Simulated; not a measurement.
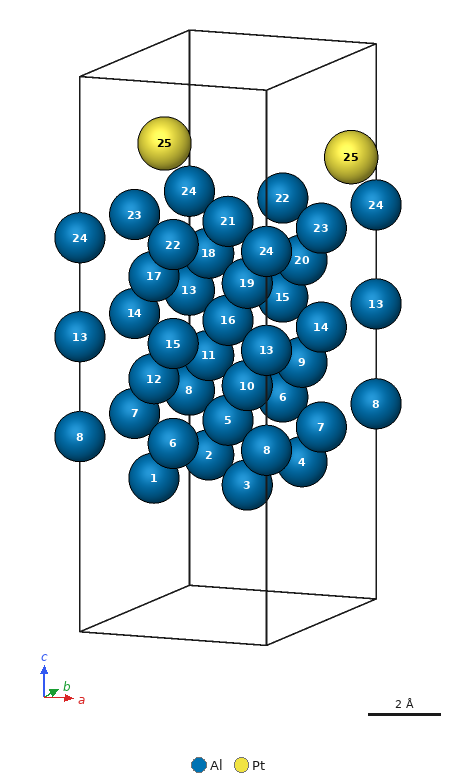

Figure 1. The starting structure (spheres-only view of the cell of the calculation, with the vacuum cut short, seen slightly off an axis; atoms are numbered from 1 in the order of the input). An atom can appear more than once, as a periodic image.

# Run report: Al24Pt, geometry relaxation (part 1 of 3)

The run: geometry relaxation of Al24Pt (slab, 25 atoms in the cell). Method and program: DFT PBE+D3(BJ), scalar-relativistic, plane waves, PAW, no spin polarisation.

The structure derives from an entry of the Crystallography Open Database. The input holds or restrains some coordinates. Forces given for the steps count only the free coordinates. It belongs to a series of runs on one base structure; here: Pt put near a bridge Al-Al site. Figures and captions count atoms from 1; the log counts them from 0 in places.

Input:
```yaml
crystal:
  lattice:
    - [5.6324246406, 0.0, 0.0]
    - [0.0, 7.9654513158, 0.0]
    - [0.0, 0.0, 26.0405308008]
  atoms:
    - { symbol: Al, position: [0.25, 0.25, 0.3264142373] }
    - { symbol: Al, position: [0.25, 0.75, 0.3264142373] }
    - { symbol: Al, position: [0.75, 0.25, 0.3264142373] }
    - { symbol: Al, position: [0.75, 0.75, 0.3264142373] }
    - { symbol: Al, position: [0.5, 0.5, 0.3804878724] }
    - { symbol: Al, position: [0.5, 0.0, 0.3804878724] }
    - { symbol: Al, position: [0.0, 0.5, 0.3804878724] }
    - { symbol: Al, position: [0.0, 0.0, 0.3804878724] }
    - { symbol: Al, position: [0.75, 0.75, 0.4345615075] }
    - { symbol: Al, position: [0.75, 0.25, 0.4345615075] }
    - { symbol: Al, position: [0.25, 0.75, 0.4345615075] }
    - { symbol: Al, position: [0.25, 0.25, 0.4345615075] }
    - { symbol: Al, position: [0.0, 0.0, 0.4891298101] }
    - { symbol: Al, position: [0.0, 0.5, 0.4891298101] }
    - { symbol: Al, position: [0.5, 0.0, 0.4891298101] }
    - { symbol: Al, position: [0.5, 0.5, 0.4891298101] }
    - { symbol: Al, position: [0.25, 0.25, 0.5457253398] }
    - { symbol: Al, position: [0.25, 0.75, 0.5457253398] }
    - { symbol: Al, position: [0.75, 0.25, 0.5457253398] }
    - { symbol: Al, position: [0.75, 0.75, 0.5457253398] }
    - { symbol: Al, position: [0.5, 0.5, 0.5967133376] }
    - { symbol: Al, position: [0.5, 0.0, 0.5967133376] }
    - { symbol: Al, position: [0.0, 0.5, 0.5967133376] }
    - { symbol: Al, position: [0.0, 0.0, 0.5967133376] }
    - { symbol: Pt, position: [0.0106526059, 0.7543939758, 0.6612281516] }
basis:
  ecutwfc: 420
kpoints:
  mp_grid: { grid: [5, 4, 1] }
hamiltonian:
  xc: pbe
  dispersion: d3bj
scf:
  occupations: { method: gaussian, width: 0.1 }
output:
  forces: true
  eigenvalues: true
  write_density: true
  write_potential: true
  elf: true
  volumetric_format: npy
relax:
  adjacent_minimum: "off"
  f_tol: 0.02
  max_steps: 70
  constraints: [{ sites: [0, 1, 2, 3, 4, 5, 6, 7, 8, 9, 10, 11] }]
efield:
  axis: 3
  dipole_correction: true
  ramp_width: 0.04
```

Launched with:
```bash
dft run input.yaml --threads 4 --pin off --max-ram 12288MiB --backend cpu --events-out ev --progress --plain --runs-dir out
```

The program's output:
```
Engine: dft, x86_64-unknown-linux-gnu
Pseudopotentials: kind: paw
Pseudopotential: Al, paw, valence charge 3, recommended cutoff 420 eV (normal), Al.paw
Pseudopotential: Pt, paw, valence charge 18, recommended cutoff 420 eV (normal), Pt.paw
Functional definition: PBE
  parameter kappa = 0.804
  parameter beta = 0.06672455060314922
  exchange = pbe_x(kappa = kappa, mu = beta*pi^2/3)
  correlation = pbe_c(beta = beta)
Crystal: 25 atoms, lattice volume = 1168.303 Å³
Basis set: ecut = 420 eV, 22887 PW (Γ), exchange–correlation on 80×108×360 points (8 copies of the dense FFT grid, shifted against one another)
Bands: 70, of which v1, the nominal top of the filled ones, is band 45 counted from 1 (44 counted from 0)
Symmetry: 1 space group operations
Space group: P1 (ITA 1), of the structure as read, at distance tolerance 1.1e-4 Å
k-points: 11 of 20 (time reversal used)
Non-local potential: Al, projectors of the file, l = 0: 2, l = 1: 2, l = 2: 1
Non-local potential: Pt, projectors of the file, l = 0: 3, l = 1: 2, l = 2: 2, l = 3: 1
PAW form: soft (Blöchl's): semilocal exchange-correlation on the pseudo side does not see the compensation charge
PAW one-centre angular grid: Al, 110 points (default); XC on 64 Gauss nodes
PAW one-centre angular grid: Pt, 590 points (default); XC on 64 Gauss nodes
Initial density: superposition of atomic densities (neutral atoms: chi_scale 0, normalization atom), corrected by the library's trained network
Initial wavefunctions: pseudopotential atomic-orbital guess
Functional: x = pbe(κ = 0.804, μ = 0.2195149727645171), c = pbe(β = 0.06672455060314922)
SCF iter   1: F=—  HF=-25423.153550 eV  |F-HF|=—  |Δ(HF+E_count)|=         —  Δρ=1.57e-3  dr2=1.79e-1  ethr=1.77e-3  p=-0.134 e·Å  D=-2.07e-2 V/Å  ΔV_dip=0.54 eV  dr2_dipole=5.55e-2  V_vac-E_F(+/−)=4.50/3.96 eV  ⟨swp⟩=11.8  Hψ=4790  notcnv=0  defer=9
efield: sawtooth ramp at fractional position 0.9738 (placed from the atoms, in the widest stretch of the axis that holds none; the zero of the levels goes with the place), width 0.0400; the density the first Hamiltonian is built on has a dipole p = -0.134 e·Å; the dipole correction subtracts the counter field D = -2.07e-2 V/Å, which shifts the + side's vacuum level by +0.54 eV against the − side's; the planar-averaged density in the ramp window peaks in size at 5.9e-6 e/Å³
preconditioner: auto → LDOS  [metal: Δε(μ)=0.057 eV  Ē_g=5.961 eV  σ=0.100 eV  W_gap=0.30  n_scr=112 (ndim 8)  ℏωp=9.8 eV  f_vac=0.536  D(μ)=13.71/eV (n_scr^D=68)  β→1.0]
SCF iter   2: F=—  HF=-25423.148587 eV  |F-HF|=—  |Δ(HF+E_count)|=   4.96e-3  Δρ=7.43e-4  dr2=1.27e-2  ethr=1.99e-4  p=-0.142 e·Å  D=-2.20e-2 V/Å  ΔV_dip=0.57 eV  dr2_dipole=3.70e-4  V_vac-E_F(+/−)=4.58/4.01 eV  ⟨swp⟩=2.5  Hψ=1331  notcnv=0  defer=32
SCF iter   3: F=—  HF=-25423.149285 eV  |F-HF|=—  |Δ(HF+E_count)|=   6.97e-4  Δρ=4.70e-4  dr2=8.13e-3  ethr=1.41e-5  p=-0.136 e·Å  D=-2.10e-2 V/Å  ΔV_dip=0.55 eV  dr2_dipole=1.71e-4  V_vac-E_F(+/−)=4.56/4.01 eV  ⟨swp⟩=2.3  Hψ=1142  notcnv=0  defer=32
SCF iter   4: F=—  HF=-25423.148227 eV  |F-HF|=—  |Δ(HF+E_count)|=   1.06e-3  Δρ=1.43e-4  dr2=9.53e-4  ethr=9.04e-6  p=-0.140 e·Å  D=-2.17e-2 V/Å  ΔV_dip=0.56 eV  dr2_dipole=1.90e-4  V_vac-E_F(+/−)=4.58/4.01 eV  ⟨swp⟩=2.0  Hψ=884  notcnv=0  defer=32
SCF iter   5: F=—  HF=-25423.148132 eV  |F-HF|=—  |Δ(HF+E_count)|=   9.55e-5  Δρ=3.70e-5  dr2=8.00e-5  ethr=1.06e-6  p=-0.140 e·Å  D=-2.17e-2 V/Å  ΔV_dip=0.57 eV  dr2_dipole=1.49e-5  V_vac-E_F(+/−)=4.58/4.01 eV  ⟨swp⟩=2.2  Hψ=1003  notcnv=0  defer=31
SCF iter   6: F=-25423.148132 eV  HF=-25423.148132 eV  |F-HF|=3.96e-7  |Δ(HF+E_count)|=   1.12e-7  Δρ=6.16e-6  dr2=8.43e-7  ethr=1.11e-8  p=-0.140 e·Å  D=-2.18e-2 V/Å  ΔV_dip=0.57 eV  dr2_dipole=1.14e-7  V_vac-E_F(+/−)=4.58/4.01 eV  ⟨swp⟩=35.2  Hψ=9449  notcnv=0
SCF 1 converged in 6 iterations: F = -25423.148132 eV  dr2 = 8.43e-7
  greatest PAW one-centre occupation: 1.000 electrons in one spin orbital (limit 2), on the Pt atom at site 24 (counted from 0), in its partial waves of l = 0
relax step   1: F+E_penalty+E_count = -25423.14813202 eV  Δ(F+E_penalty+E_count) = +0.000e0 eV  max|allowed force component| = 2.473e0 eV/Å  Δτ_max = 0.0000 Å  (6 SCF iters, dr2 threshold 1.00e-5 eV, accepted)
Initial density: handed on by an earlier stage of this run
Initial wavefunctions: those handed on with the density
iter 1 solved again at ethr=8.32e-4 eV; its pass at ethr=3.10e-3 eV (dr2=7.49e-1 eV) is discarded
SCF iter   1: F=—  HF=-25423.704925 eV  |F-HF|=—  |Δ(HF+E_count)|=         —  Δρ=4.44e-3  dr2=6.93e-1  ethr=8.32e-4  p=-0.140 e·Å  D=-2.18e-2 V/Å  ΔV_dip=0.57 eV  dr2_dipole=1.53e-1  V_vac-E_F(+/−)=4.55/3.98 eV  ⟨swp⟩=1.0  Hψ=2544  notcnv=0  defer=153
efield: sawtooth ramp at fractional position 0.9738 (handed on by an earlier solve), width 0.0400; the density the first Hamiltonian is built on has a dipole p = -0.140 e·Å; the dipole correction subtracts the counter field D = -2.18e-2 V/Å, which shifts the + side's vacuum level by +0.57 eV against the − side's; the planar-averaged density in the ramp window peaks in size at 3.8e-7 e/Å³
preconditioner: auto → LDOS  [metal: Δε(μ)=0.012 eV  Ē_g=6.011 eV  σ=0.100 eV  W_gap=0.07  n_scr=112 (ndim 8)  ℏωp=9.8 eV  f_vac=0.537  D(μ)=13.72/eV (n_scr^D=68)  β→1.0]
SCF iter   2: F=—  HF=-25423.660735 eV  |F-HF|=—  |Δ(HF+E_count)|=   4.42e-2  Δρ=1.74e-3  dr2=8.64e-2  ethr=7.70e-4  p=-0.116 e·Å  D=-1.80e-2 V/Å  ΔV_dip=0.47 eV  dr2_dipole=4.75e-3  V_vac-E_F(+/−)=4.47/4.01 eV  ⟨swp⟩=2.0  Hψ=901  notcnv=0  defer=153
SCF iter   3: F=—  HF=-25423.651074 eV  |F-HF|=—  |Δ(HF+E_count)|=   9.66e-3  Δρ=1.09e-3  dr2=3.21e-2  ethr=9.60e-5  p=-0.120 e·Å  D=-1.86e-2 V/Å  ΔV_dip=0.48 eV  dr2_dipole=2.55e-4  V_vac-E_F(+/−)=4.50/4.01 eV  ⟨swp⟩=2.7  Hψ=1355  notcnv=0  defer=154
SCF iter   4: F=—  HF=-25423.644457 eV  |F-HF|=—  |Δ(HF+E_count)|=   6.62e-3  Δρ=4.04e-4  dr2=3.46e-3  ethr=3.57e-5  p=-0.116 e·Å  D=-1.80e-2 V/Å  ΔV_dip=0.47 eV  dr2_dipole=4.80e-6  V_vac-E_F(+/−)=4.48/4.01 eV  ⟨swp⟩=2.3  Hψ=1082  notcnv=0  defer=154
SCF iter   5: F=—  HF=-25423.643807 eV  |F-HF|=—  |Δ(HF+E_count)|=   6.50e-4  Δρ=8.80e-5  dr2=2.21e-4  ethr=3.85e-6  p=-0.117 e·Å  D=-1.82e-2 V/Å  ΔV_dip=0.47 eV  dr2_dipole=8.40e-6  V_vac-E_F(+/−)=4.49/4.02 eV  ⟨swp⟩=2.2  Hψ=1081  notcnv=0  defer=154
SCF iter   6: F=-25423.643783 eV  HF=-25423.643788 eV  |F-HF|=4.97e-6  |Δ(HF+E_count)|=   1.90e-5  Δρ=2.01e-5  dr2=9.35e-6  ethr=1.11e-7  p=-0.117 e·Å  D=-1.82e-2 V/Å  ΔV_dip=0.47 eV  dr2_dipole=6.73e-9  V_vac-E_F(+/−)=4.49/4.02 eV  ⟨swp⟩=30.1  Hψ=9407  notcnv=0
SCF 2 converged in 6 iterations: F = -25423.643783 eV  dr2 = 9.35e-6
[... from here on the iterations of each SCF are left out, up to the last one ...]
relax step   2: F+E_penalty+E_count = -25423.64378280 eV  Δ(F+E_penalty+E_count) = -4.957e-1 eV  max|allowed force component| = 1.376e0 eV/Å  Δτ_max = 0.1949 Å  (6 SCF iters, dr2 threshold 1.00e-4 eV, accepted)
efield: sawtooth ramp at fractional position 0.9738 (handed on by an earlier solve), width 0.0400; the density the first Hamiltonian is built on has a dipole p = -0.117 e·Å; the dipole correction subtracts the counter field D = -1.82e-2 V/Å, which shifts the + side's vacuum level by +0.47 eV against the − side's; the planar-averaged density in the ramp window peaks in size at 3.3e-7 e/Å³
preconditioner: auto → LDOS  [metal: Δε(μ)=0.013 eV  Ē_g=6.055 eV  σ=0.100 eV  W_gap=0.08  n_scr=112 (ndim 8)  ℏωp=9.8 eV  f_vac=0.538  D(μ)=15.39/eV (n_scr^D=72)  β→1.0]
SCF 3 converged in 6 iterations: F = -25423.902066 eV  dr2 = 7.02e-6
relax step   3: F+E_penalty+E_count = -25423.90206601 eV  Δ(F+E_penalty+E_count) = -2.583e-1 eV  max|allowed force component| = 8.543e-1 eV/Å  Δτ_max = 0.1948 Å  (6 SCF iters, dr2 threshold 1.00e-4 eV, accepted)
efield: sawtooth ramp at fractional position 0.9738 (handed on by an earlier solve), width 0.0400; the density the first Hamiltonian is built on has a dipole p = -0.106 e·Å; the dipole correction subtracts the counter field D = -1.64e-2 V/Å, which shifts the + side's vacuum level by +0.43 eV against the − side's; the planar-averaged density in the ramp window peaks in size at 4.7e-7 e/Å³
preconditioner: auto → LDOS  [metal: Δε(μ)=0.040 eV  Ē_g=6.104 eV  σ=0.100 eV  W_gap=0.22  n_scr=112 (ndim 8)  ℏωp=9.8 eV  f_vac=0.540  D(μ)=15.51/eV (n_scr^D=80)  β→1.0]
SCF 4 converged in 6 iterations: F = -25424.210077 eV  dr2 = 2.32e-5
relax step   4: F+E_penalty+E_count = -25424.21007678 eV  Δ(F+E_penalty+E_count) = -3.080e-1 eV  max|allowed force component| = 8.723e-1 eV/Å  Δτ_max = 0.1953 Å  (6 SCF iters, dr2 threshold 1.00e-4 eV, accepted)
efield: sawtooth ramp at fractional position 0.9738 (handed on by an earlier solve), width 0.0400; the density the first Hamiltonian is built on has a dipole p = -0.094 e·Å; the dipole correction subtracts the counter field D = -1.46e-2 V/Å, which shifts the + side's vacuum level by +0.38 eV against the − side's; the planar-averaged density in the ramp window peaks in size at 4.9e-7 e/Å³
preconditioner: auto → LDOS  [metal: Δε(μ)=0.040 eV  Ē_g=6.149 eV  σ=0.100 eV  W_gap=0.22  n_scr=112 (ndim 8)  ℏωp=9.8 eV  f_vac=0.541  D(μ)=14.41/eV (n_scr^D=72)  β→1.0]
SCF 5 converged in 6 iterations: F = -25424.522287 eV  dr2 = 1.16e-5
relax step   5: F+E_penalty+E_count = -25424.52228696 eV  Δ(F+E_penalty+E_count) = -3.122e-1 eV  max|allowed force component| = 5.337e-1 eV/Å  Δτ_max = 0.1988 Å  (6 SCF iters, dr2 threshold 1.00e-4 eV, accepted)
efield: sawtooth ramp at fractional position 0.9738 (handed on by an earlier solve), width 0.0400; the density the first Hamiltonian is built on has a dipole p = -0.082 e·Å; the dipole correction subtracts the counter field D = -1.28e-2 V/Å, which shifts the + side's vacuum level by +0.33 eV against the − side's; the planar-averaged density in the ramp window peaks in size at 4.0e-7 e/Å³
preconditioner: auto → LDOS  [metal: Δε(μ)=0.021 eV  Ē_g=6.168 eV  σ=0.100 eV  W_gap=0.12  n_scr=112 (ndim 8)  ℏωp=9.8 eV  f_vac=0.541  D(μ)=13.87/eV (n_scr^D=68)  β→1.0]
SCF 6 converged in 6 iterations: F = -25424.815709 eV  dr2 = 1.53e-5
relax step   6: F+E_penalty+E_count = -25424.81570916 eV  Δ(F+E_penalty+E_count) = -2.934e-1 eV  max|allowed force component| = 4.957e-1 eV/Å  Δτ_max = 0.1963 Å  (6 SCF iters, dr2 threshold 1.00e-4 eV, accepted)
efield: sawtooth ramp at fractional position 0.9738 (handed on by an earlier solve), width 0.0400; the density the first Hamiltonian is built on has a dipole p = -0.076 e·Å; the dipole correction subtracts the counter field D = -1.18e-2 V/Å, which shifts the + side's vacuum level by +0.31 eV against the − side's; the planar-averaged density in the ramp window peaks in size at 4.5e-7 e/Å³
preconditioner: auto → LDOS  [metal: Δε(μ)=0.014 eV  Ē_g=6.189 eV  σ=0.100 eV  W_gap=0.08  n_scr=112 (ndim 8)  ℏωp=9.8 eV  f_vac=0.541  D(μ)=13.10/eV (n_scr^D=54)  β→1.0]
SCF 7 converged in 5 iterations: F = -25425.094324 eV  dr2 = 5.77e-5
relax step   7: F+E_penalty+E_count = -25425.09432395 eV  Δ(F+E_penalty+E_count) = -2.786e-1 eV  max|allowed force component| = 4.694e-1 eV/Å  Δτ_max = 0.1991 Å  (5 SCF iters, dr2 threshold 9.20e-5 eV, accepted)
efield: sawtooth ramp at fractional position 0.9738 (handed on by an earlier solve), width 0.0400; the density the first Hamiltonian is built on has a dipole p = -0.073 e·Å; the dipole correction subtracts the counter field D = -1.13e-2 V/Å, which shifts the + side's vacuum level by +0.29 eV against the − side's; the planar-averaged density in the ramp window peaks in size at 4.6e-7 e/Å³
preconditioner: auto → LDOS  [metal: Δε(μ)=0.047 eV  Ē_g=6.203 eV  σ=0.100 eV  W_gap=0.25  n_scr=112 (ndim 8)  ℏωp=9.8 eV  f_vac=0.539  D(μ)=11.57/eV (n_scr^D=42)  β→1.0]
SCF 8 converged in 6 iterations: F = -25425.337614 eV  dr2 = 6.00e-6
```

Cost: a run of the PBE+D3(BJ) relaxation behind this (25 atoms in its input) took 2.4 min on 4 threads of AMD EPYC 9R45 (Zen 5), with a peak memory of 2.3 GiB. The host was shared with other jobs. The program was a development build.
